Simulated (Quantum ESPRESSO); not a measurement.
# GaP (F-43m): converging a phonon run, part 2 of 7

Which settings are enough for the phonons of GaP (F-43m)?

Quantum ESPRESSO 7.5; DFT LDA, scalar-relativistic, plane waves, PseudoDojo norm-conserving pseudopotentials.

So far, gap on the k-mesh (eV): step 2 (a probe with smearing) 1.50; step 3 (relaxing the cell and atoms) 1.41; step 4 (ground state) 1.39. The relaxed cell has a = 5.387 Å (conventional setting).

## (5) Linear response at Γ

At q = 0 one unit cell holds all displacements; symmetry groups them into irreducible representations that are solved one by one. The response to a field gives ε∞ and the Born charges, which polar modes need.

Contents of ph.in:

```
phonons
&inputph
   prefix = 'x'
   outdir = './tmp'
   fildyn = 'g.dyn'
   tr2_ph = 1.0d-18
   epsil = .true.
/
0.000000000000 0.000000000000 0.000000000000
```

Launch:

```
$ OMP_NUM_THREADS=1 mpirun -n 8 ph.x -nk 8 -in ph.in > ph.out
```

The program printed:

```text
[banners, grids, parts of the stress and lines that vanish by symmetry left out]
[banner, memory and clock lines left out]
Program PHONON v.7.5

     ./tmp/x.save/

     IMPORTANT: XC functional enforced from input :
     Exchange-correlation= PW
                           (   1   4   0   0   0   0   0)
     Any further DFT definition will be discarded
     Please, verify this is what you really want

     G-vector sticks info

     Reading collected, re-writing distributed wavefunctions in ./tmp/

     Number and degeneracy of irreps per q-point
       N         xq(1)         xq(2)         xq(3)   N irreps
       1   0.000000000   0.000000000   0.000000000       2
        3   3

     Calculation of q =    0.0000000   0.0000000   0.0000000

     phonons

     bravais-lattice index     =            2
     lattice parameter (alat)  =      10.1806  a.u.
     unit-cell volume          =     263.7900 (a.u.)^3
     number of atoms/cell      =            2
     number of atomic types    =            2
     kinetic-energy cut-off    =      80.0000  Ry
     charge density cut-off    =     320.0000  Ry
     convergence threshold     =      1.0E-18
     beta                      =       0.7000
     number of iterations used =            4
     Exchange-correlation= PW
                           (   1   4   0   0   0   0   0)

     celldm(1)=   10.18059  celldm(2)=    0.00000  celldm(3)=    0.00000
     celldm(4)=    0.00000  celldm(5)=    0.00000  celldm(6)=    0.00000

     crystal axes: (cart. coord. in units of alat)
               a(1) = ( -0.5000  0.0000  0.5000 )
               a(2) = (  0.0000  0.5000  0.5000 )
               a(3) = ( -0.5000  0.5000  0.0000 )

     reciprocal axes: (cart. coord. in units 2 pi/alat)
               b(1) = ( -1.0000 -1.0000  1.0000 )
               b(2) = (  1.0000  1.0000  1.0000 )
               b(3) = ( -1.0000  1.0000 -1.0000 )

     Atoms inside the unit cell:

     Cartesian axes

     site n.  atom      mass           positions (alat units)
        1  Ga     69.7230   tau(    1) = (    0.00000    0.00000    0.00000  )
        2  P      30.9738   tau(    2) = (   -0.25000    0.25000    0.25000  )

     Computing dynamical matrix for
                    q = (   0.0000000   0.0000000   0.0000000 )

     25 Sym.Ops. (with q -> -q+G )

     G cutoff =  840.1094  (  25605 G-vectors)     FFT grid: ( 45, 45, 45)
     number of k points=    72
                       cart. coord. in units 2pi/alat
        k(    1) = (   0.0000000   0.0000000   0.0000000), wk =   0.0011574
        k(    2) = (  -0.0833333   0.0833333  -0.0833333), wk =   0.0092593
        k(    3) = (  -0.1666667   0.1666667  -0.1666667), wk =   0.0092593
        [... further k-points left out ...]

     PseudoPot. # 1 for Ga read from file:
     ./pseudo/Ga.upf
     Pseudo is Norm-conserving + core correction, Zval = 13.0
     Using radial grid of 1858 points,  6 beta functions with:
                l(1) =   0
                l(2) =   0
                l(3) =   1
                l(4) =   1
                l(5) =   2
                l(6) =   2

     PseudoPot. # 2 for P  read from file:
     ./pseudo/P.upf
     Pseudo is Norm-conserving + core correction, Zval =  5.0
     Using radial grid of 1298 points,  6 beta functions with:
                l(1) =   0
                l(2) =   0
                l(3) =   1
                l(4) =   1
                l(5) =   2
                l(6) =   2

     Mode symmetry, T_d (-43m)  point group:

     Electric field:
     Dielectric constant
     Born effective charges as d Force / d E

     Atomic displacements:
     There are    2 irreducible representations

     Representation     1      3 modes -  To be done

     Representation     2      3 modes -  To be done

     Alpha used in Ewald sum =   2.8000

     Electric Fields Calculation

      iter #   1   av.it.:   8.5
      thresh= 1.000E-02 alpha_mix =  0.700 |ddv_scf|^2 =  8.274E-08

      iter #   2   av.it.:  16.7
      thresh= 2.876E-05 alpha_mix =  0.700 |ddv_scf|^2 =  6.123E-09

      iter #   3   av.it.:  16.6
      thresh= 7.825E-06 alpha_mix =  0.700 |ddv_scf|^2 =  4.971E-11

      iter #   4   av.it.:  17.6
      thresh= 7.051E-07 alpha_mix =  0.700 |ddv_scf|^2 =  5.166E-12

      iter #   5   av.it.:  17.2
      thresh= 2.273E-07 alpha_mix =  0.700 |ddv_scf|^2 =  1.505E-13

      iter #   6   av.it.:  15.8
      thresh= 3.879E-08 alpha_mix =  0.700 |ddv_scf|^2 =  2.688E-15

      iter #   7   av.it.:  16.8
      thresh= 5.184E-09 alpha_mix =  0.700 |ddv_scf|^2 =  7.363E-17

      iter #   8   av.it.:  17.5
      thresh= 8.581E-10 alpha_mix =  0.700 |ddv_scf|^2 =  8.556E-20

     End of electric fields calculation

          Dielectric constant in cartesian axis

          (      10.790166751       0.000000000       0.000000000 )
          (       0.000000000      10.790166751      -0.000000000 )
          (      -0.000000000      -0.000000000      10.790166751 )

          Effective charges (d Force / dE) in cartesian axis without acoustic sum rule applied (asr)

           atom    1  Ga    Mean Z*:        2.04569
      Ex  (        2.04569        0.00000        0.00000 )
      Ey  (        0.00000        2.04569       -0.00000 )
      Ez  (        0.00000       -0.00000        2.04569 )
           atom    2  P     Mean Z*:       -2.05630
      Ex  (       -2.05630        0.00000       -0.00000 )
      Ey  (        0.00000       -2.05630        0.00000 )
      Ez  (       -0.00000        0.00000       -2.05630 )

          Effective charges Sum: Mean:       -0.01061
             -0.01061        0.00000        0.00000
              0.00000       -0.01061        0.00000
              0.00000        0.00000       -0.01061

          Effective charges (d Force / dE) in cartesian axis with asr applied:
           atom    1  Ga    Mean Z*:        2.05099
      E*x (        2.05099        0.00000        0.00000 )
      E*y (       -0.00000        2.05099       -0.00000 )
      E*z (        0.00000       -0.00000        2.05099 )
           atom    2  P     Mean Z*:       -2.05099
      E*x (       -2.05099       -0.00000       -0.00000 )
      E*y (        0.00000       -2.05099        0.00000 )
      E*z (       -0.00000        0.00000       -2.05099 )

     Representation #   1 modes #   1   2   3

     Self-consistent Calculation

      iter #   1   av.it.:   7.8
      thresh= 1.000E-02 alpha_mix =  0.700 |ddv_scf|^2 =  4.595E-08

      iter #   2   av.it.:  16.9
      thresh= 2.144E-05 alpha_mix =  0.700 |ddv_scf|^2 =  3.736E-09

      iter #   3   av.it.:  16.9
      thresh= 6.113E-06 alpha_mix =  0.700 |ddv_scf|^2 =  6.073E-11

      iter #   4   av.it.:  17.4
      thresh= 7.793E-07 alpha_mix =  0.700 |ddv_scf|^2 =  6.774E-12

      iter #   5   av.it.:  17.3
      thresh= 2.603E-07 alpha_mix =  0.700 |ddv_scf|^2 =  2.447E-14

      iter #   6   av.it.:  17.0
      thresh= 1.564E-08 alpha_mix =  0.700 |ddv_scf|^2 =  1.755E-16

[...]
End of self-consistent calculation

     Convergence has been achieved

     Representation #   2 modes #   4   5   6

     Self-consistent Calculation

[...]
iter #   3   av.it.:  17.7
      thresh= 8.684E-05 alpha_mix =  0.700 |ddv_scf|^2 =  6.713E-10

      iter #   4   av.it.:  17.7
      thresh= 2.591E-06 alpha_mix =  0.700 |ddv_scf|^2 =  1.535E-11

      iter #   5   av.it.:  17.2
      thresh= 3.918E-07 alpha_mix =  0.700 |ddv_scf|^2 =  2.269E-13

      iter #   6   av.it.:  17.2
      thresh= 4.764E-08 alpha_mix =  0.700 |ddv_scf|^2 =  5.038E-15

      iter #   7   av.it.:  16.7
      thresh= 7.098E-09 alpha_mix =  0.700 |ddv_scf|^2 =  1.639E-16

      iter #   8   av.it.:  17.4
      thresh= 1.280E-09 alpha_mix =  0.700 |ddv_scf|^2 =  2.723E-18

      iter #   9   av.it.:  17.0
      thresh= 1.650E-10 alpha_mix =  0.700 |ddv_scf|^2 =  5.272E-20

     End of self-consistent calculation

     Convergence has been achieved

     Number of q in the star =    1
     List of q in the star:
          1   0.000000000   0.000000000   0.000000000

          Dielectric constant in cartesian axis

          (      10.790166751       0.000000000       0.000000000 )
          (       0.000000000      10.790166751      -0.000000000 )
          (      -0.000000000      -0.000000000      10.790166751 )

          Effective charges (d Force / dE) in cartesian axis without acoustic sum rule applied (asr)

           atom    1  Ga    Mean Z*:        2.04569
      Ex  (        2.04569        0.00000        0.00000 )
      Ey  (        0.00000        2.04569       -0.00000 )
      Ez  (        0.00000       -0.00000        2.04569 )
           atom    2  P     Mean Z*:       -2.05630
      Ex  (       -2.05630        0.00000       -0.00000 )
      Ey  (        0.00000       -2.05630        0.00000 )
      Ez  (       -0.00000        0.00000       -2.05630 )

          Effective charges Sum: Mean:       -0.01061
             -0.01061        0.00000        0.00000
              0.00000       -0.01061        0.00000
              0.00000        0.00000       -0.01061

          Effective charges (d Force / dE) in cartesian axis with asr applied:
           atom    1  Ga    Mean Z*:        2.05099
      E*x (        2.05099        0.00000        0.00000 )
      E*y (       -0.00000        2.05099       -0.00000 )
      E*z (        0.00000       -0.00000        2.05099 )
           atom    2  P     Mean Z*:       -2.05099
      E*x (       -2.05099       -0.00000       -0.00000 )
      E*y (        0.00000       -2.05099        0.00000 )
      E*z (       -0.00000        0.00000       -2.05099 )

     Diagonalizing the dynamical matrix

     q = (    0.000000000   0.000000000   0.000000000 )

 **************************************************************************
     freq (    1) =      -0.068971 [THz] =      -2.300627 [cm-1]
     freq (    2) =      -0.068971 [THz] =      -2.300627 [cm-1]
     freq (    3) =      -0.068971 [THz] =      -2.300627 [cm-1]
     freq (    4) =      10.947369 [THz] =     365.164915 [cm-1]
     freq (    5) =      10.947369 [THz] =     365.164915 [cm-1]
     freq (    6) =      10.947369 [THz] =     365.164915 [cm-1]
 **************************************************************************

     Mode symmetry, T_d (-43m)  point group:

     freq (   1-   3) =         -2.3  [cm-1]   --> T_2  G_15 P_4   I+R
     freq (   4-   6) =        365.2  [cm-1]   --> T_2  G_15 P_4   I+R
```

Wall time 6.6 min (8 MPI ranks of Intel Xeon at 2.70GHz, shared host).

This step gave:

* miss of the charge sum rule: 0.01061 e
* largest acoustic frequency at the zone centre before the sum rule: -2.3 cm⁻¹
* highest optical zone-centre mode (no LO-TO term): 365.2 cm⁻¹
* lowest optical zone-centre mode: 365.2 cm⁻¹
* mean high-frequency dielectric constant: 10.79
* largest Born charge in size (third of the trace): 2.056 e

Born charge (rows field, columns displacement), before the sum rule (e), principal values of the symmetric part by kind of site:

```
atom  atoms with these values    low  middle   high   mean
 Ga1                        1   2.05    2.05   2.05   2.05
  P2                        1  -2.06   -2.06  -2.06  -2.06
```

In full for Ga1:

```
2.05 0.00 0.00
0.00 2.05 0.00
0.00 0.00 2.05
```

High-frequency dielectric tensor:

```
10.79  0.00  0.00
 0.00 10.79  0.00
 0.00  0.00 10.79
```

The acoustic modes at Γ come out as far as 2.3 cm⁻¹ from zero, where they should vanish, a small numerical error; the Born charges miss their sum rule by 0.011 e, which is good.

## (6) Modes with the sum rule

A rigid shift of the crystal must cost nothing, but grids and finite bases break this; the acoustic sum rule is imposed before the matrix is diagonalised again. With Born charges the intensities follow, and the static dielectric tensor.

Contents of dynmat.in:

```
&input
   fildyn = 'g.dyn'
   asr = 'simple'
   fileig = 'dynmat.eig'
   lperm = .true.
/
```

Launch:

```
$ dynmat.x -in dynmat.in > dynmat.out
```

The program printed:

```text
[banner, memory and clock lines left out]
Program DYNMAT v.7.5

     Reading Dynamical Matrix from file g.dyn
     ...Force constants read
     ...epsilon and Z* read
     A direction for q was not specified:TO-LO splitting will be absent

     Polarizability (A^3 units)
     multiply by 0.234555 for Clausius-Mossotti correction
        30.453838    0.000000   -0.000000
         0.000000   30.453838   -0.000000
         0.000000   -0.000000   30.453838

     IR activities are in (D/A)^2/amu units

# mode   [cm-1]    [THz]      IR
    1     -0.00   -0.0000    0.0000
    2     -0.00   -0.0000    0.0000
    3     -0.00   -0.0000    0.0000
    4    365.17   10.9474    4.5252
    5    365.17   10.9474    4.5252
    6    365.17   10.9474    4.5252

Electronic dielectric permittivity tensor (relative, adimensional)
        10.790167    0.000000   -0.000000
         0.000000   10.790167   -0.000000
         0.000000   -0.000000   10.790167

 ... with zone-center polar mode contributions
        12.641780    0.000000    0.000000
         0.000000   12.641780    0.000000
         0.000000    0.000000   12.641780
```

Elapsed: 0.75 s, on 1 thread.

This step gave:

| Item | Value |
| --- | --- |
| mean static dielectric constant | 12.64 |

Unit eigenvectors of the mass-weighted matrix after the sum rule; no LO-TO term. The modes at Γ (shares of kinetic energy by element, %):

```
mode  frequency (cm⁻¹)  symmetry  Ga %  P %
   1               0.0  acoustic    69   31
   2               0.0  acoustic    69   31
   3               0.0  acoustic    69   31
   4             365.2        T2    31   69
   5             365.2        T2    31   69
   6             365.2        T2    31   69
```

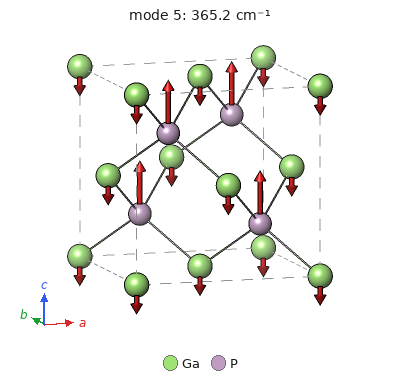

Displacement patterns of mode 5 at Γ; arrows are exaggerated. Bonds to atoms that aren't drawn are left out. Some periodic images of atoms are drawn too.

Degenerate modes summed, no LO-TO term. Lines of the infrared spectrum (strongest = 100):

```
position (cm⁻¹)  lines merged  label  IR intensity, relative
            365             3     T2                     100
```

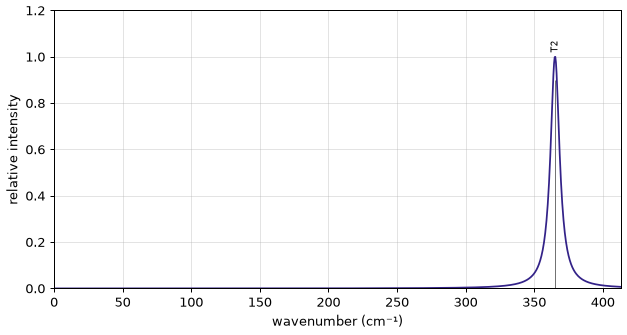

The infrared spectrum, broadened with Lorentzians of width 8 cm⁻¹; bars mark the lines.

Static dielectric tensor (ions relaxed, fixed cell):

```
12.64  0.00  0.00
 0.00 12.64  0.00
 0.00  0.00 12.64
```

The rule moves no optical mode by more than 0.1 cm⁻¹.

## (7) Modes along a direction of q (1 0 0)

A longitudinal polar mode sets up a macroscopic field that stiffens it; the term hangs on the direction from which q goes to zero.

Contents of dynmat.in:

```
&input
   fildyn = 'g.dyn'
   asr = 'simple'
   fileig = 'dynmat.eig'
   q(1) = 1.0
   q(2) = 0.0
   q(3) = 0.0
/
```

Launch:

```
$ dynmat.x -in dynmat.in > dynmat.out
```

The program printed:

```text
[banner, memory and clock lines left out]
Program DYNMAT v.7.5

     Reading Dynamical Matrix from file g.dyn
     ...Force constants read
     ...epsilon and Z* read

     Polarizability (A^3 units)
     multiply by 0.234555 for Clausius-Mossotti correction
        30.453838    0.000000   -0.000000
         0.000000   30.453838   -0.000000
         0.000000   -0.000000   30.453838

     IR activities are in (D/A)^2/amu units

# mode   [cm-1]    [THz]      IR
    1     -0.00   -0.0000    0.0000
    2     -0.00   -0.0000    0.0000
    3      0.00    0.0000    0.0000
    4    365.17   10.9474    4.5252
    5    365.17   10.9474    4.5252
    6    395.26   11.8496    4.5252
```

Wall time 0.69 s (1 thread).

Read from the output:

```yaml
highest_mode_moved_by_the_lo_to_term: 395.3 cm⁻¹
```

Zone-centre frequencies as printed; negative means imaginary. Modes:

```
mode  frequency (cm⁻¹)
   1                 0
   2                 0
   3                 0
   4             365.2
   5             365.2
   6             395.3
```

The field moves one mode, from 365 to 395 cm⁻¹; the others stay.

## (8) Self-consistent run for the response, cutoff 28 Ry

Energy, stress and frequencies converge at unlike rates, so the cutoff is scanned on the frequencies themselves.

Contents of scf.in:

```
&control
   calculation = 'scf'
   prefix = 'x'
   outdir = './tmp'
   pseudo_dir = './pseudo'
   tprnfor = .true.
   tstress = .true.
/
&system
   ibrav = 2
   celldm(1) = 10.18058646
   nat = 2
   ntyp = 2
   ecutwfc = 28.0
   occupations = 'fixed'
   nbnd = 11
/
&electrons
   conv_thr = 1.0d-12
   mixing_beta = 0.7
   electron_maxstep = 100
/
ATOMIC_SPECIES
 Ga     69.7230  Ga.upf
 P      30.9738  P.upf
ATOMIC_POSITIONS crystal
 Ga     0.000000000   0.000000000   0.000000000
 P      0.250000000   0.250000000   0.250000000
K_POINTS automatic
 12 12 12 0 0 0
```

Launch:

```
$ OMP_NUM_THREADS=1 mpirun -n 8 pw.x -nk 8 -in scf.in > scf.out
```

The program printed:

```text
[banners, grids, parts of the stress and lines that vanish by symmetry left out]
[banner, memory and clock lines left out]
Program PWSCF v.7.5

[...]
kinetic-energy cutoff     =      28.0000  Ry
     charge density cutoff     =     112.0000  Ry
     scf convergence threshold =      1.0E-12
[...]
Exchange-correlation= SLA  PW   NOGX NOGC
                           (   1   4   0   0   0   0   0)
[...]
24 Sym. Ops. (no inversion) found
[...]
number of k points=    72
[...]
End of self-consistent calculation
[...]
highest occupied, lowest unoccupied level (ev):     8.3272    8.7386
!    total energy              =    -155.88501576 Ry
[...]
convergence has been achieved in  13 iterations
[...]
atom    1 type  1   force =     0.00000000    0.00000000   -0.00000000
     atom    2 type  2   force =    -0.00000000   -0.00000000    0.00000000
     Total force =     0.000000     Total SCF correction =     0.000000
[...]
total   stress  (Ry/bohr**3)                   (kbar)     P=   -11551.12
[...]
XML data file, charge density, pseudopotentials, collected wavefunctions
```

Elapsed: 3.5 s, on 8 MPI ranks; 25 s of CPU time.

## (9) Zone-centre response, cutoff 28 Ry

It starts from a fresh copy of the ground state of step 8.

ph.in, as its differences from that of step 5:

```diff
@@ -4,3 +4,3 @@
    outdir = './tmp'
-   fildyn = 'g.dyn'
+   fildyn = 's.dyn'
    tr2_ph = 1.0d-18
```

Launch:

```
$ OMP_NUM_THREADS=1 mpirun -n 8 ph.x -nk 8 -in ph.in > ph.out
```

The program printed:

```text
[banners, grids, parts of the stress and lines that vanish by symmetry left out]
[banner, memory and clock lines left out]
Program PHONON v.7.5

[...]
Exchange-correlation= PW
                           (   1   4   0   0   0   0   0)
[...]
kinetic-energy cut-off    =      28.0000  Ry
     charge density cut-off    =     112.0000  Ry
     convergence threshold     =      1.0E-18
[...]
Exchange-correlation= PW
                           (   1   4   0   0   0   0   0)
[...]
q = (   0.0000000   0.0000000   0.0000000 )
     25 Sym.Ops. (with q -> -q+G )
     G cutoff =  294.0383  (   5209 G-vectors)     FFT grid: ( 25, 25, 25)
     number of k points=    72
[...]
Mode symmetry, T_d (-43m)  point group:
[...]
Dielectric constant
[...]
End of electric fields calculation
          Dielectric constant in cartesian axis
          (      24.171226720      -0.000000000      -0.000000000 )
[...]
Ey  (        0.00000        3.73790        0.00000 )
      Ez  (        0.00000        0.00000        3.73790 )
           atom    2  P     Mean Z*:       -1.86280
      Ex  (       -1.86280        0.00000        0.00000 )
      Ey  (        0.00000       -1.86280       -0.00000 )
      Ez  (       -0.00000       -0.00000       -1.86280 )
          Effective charges Sum: Mean:        1.87510
[...]
Effective charges (d Force / dE) in cartesian axis with asr applied:
           atom    1  Ga    Mean Z*:        2.80035
[...]
atom    2  P     Mean Z*:       -2.80035
[...]
q = (    0.000000000   0.000000000   0.000000000 )
[...]
freq (    1) =      -0.161018 [THz] =      -5.370981 [cm-1]
     freq (    2) =      -0.161018 [THz] =      -5.370981 [cm-1]
     freq (    3) =      -0.161018 [THz] =      -5.370981 [cm-1]
     freq (    4) =       8.652295 [THz] =     288.609487 [cm-1]
     freq (    5) =       8.652295 [THz] =     288.609487 [cm-1]
     freq (    6) =       8.652295 [THz] =     288.609487 [cm-1]
[...]
Mode symmetry, T_d (-43m)  point group:
     freq (   1-   3) =         -5.4  [cm-1]   --> T_2  G_15 P_4   I+R
     freq (   4-   6) =        288.6  [cm-1]   --> T_2  G_15 P_4   I+R
```

Elapsed: 38 s, on 8 MPI ranks; 5.1 min of CPU time.

(Continued in part 3 of 7.)

[Host names and launcher messages were left out of these logs when they were recorded.]

[Logs are printed without paths, hosts, clocks, repeated set-up lines and the standing remarks that a program may print on its own settings, such as how far it seeks lower states.]

[Hosts, paths, dates, database ids (printed as entryN), source tags and the programs' standing remarks are cut or masked in the printed files.]
